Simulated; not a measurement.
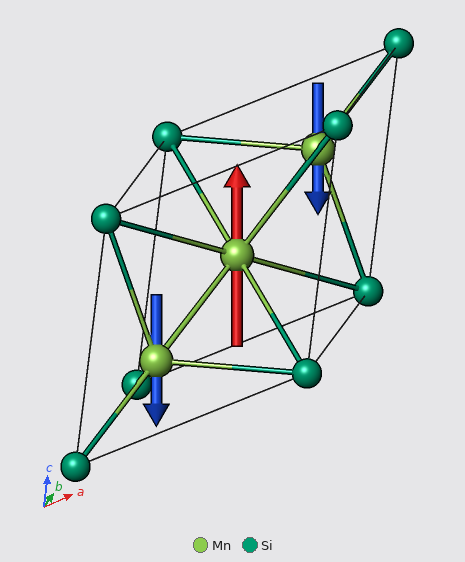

This ball-and-stick model is shown slightly off an axis. One simulation cell is framed, with atoms on its boundary repeated. Arrows are the site magnetic moments above 0.25 μB (those induced on non-metal atoms are left out); longer means larger, and red and blue are up and down (without spin-orbit coupling the axis itself is arbitrary).

This is the state reached for Mn3Si. Calculation details: unnamed code, DFT PBEsol, scalar-relativistic, plane waves, PAW; a 420 eV plane-wave basis, k-grid 10×10×10, Gaussian smearing of 0.05 eV, collinear spins.

**Classify the order and state the moments.**

Ferrimagnetic (within this cell). Site moments: 1 Mn +2.6 μB and 2 Mn −0.8 μB. The net spin moment of the whole cell is 1.0 μB.

The structure was taken from a structure as deposited in the Crystallography Open Database. Earlier steps of the study may have refined or changed the cell and positions. The program was used for an electronic-structure calculation on it.

At this level of theory the cell isn't at rest (stretched, at -16 GPa), so its distances can differ from those at equilibrium, the more so the softer the solid, and its magnetic state may change on relaxation.

Run time: the PBEsol single point behind this (4 atoms in its input) took 17 s of wall time on 4 threads of AMD EPYC (Zen 3), with a peak memory of 0.56 GiB. The command was `dft run input.yaml --threads 4 --pin off --max-ram 9216MiB --backend cpu --events-out ev --progress --plain --runs-dir out`. The host was shared with other jobs. The program was a development build.
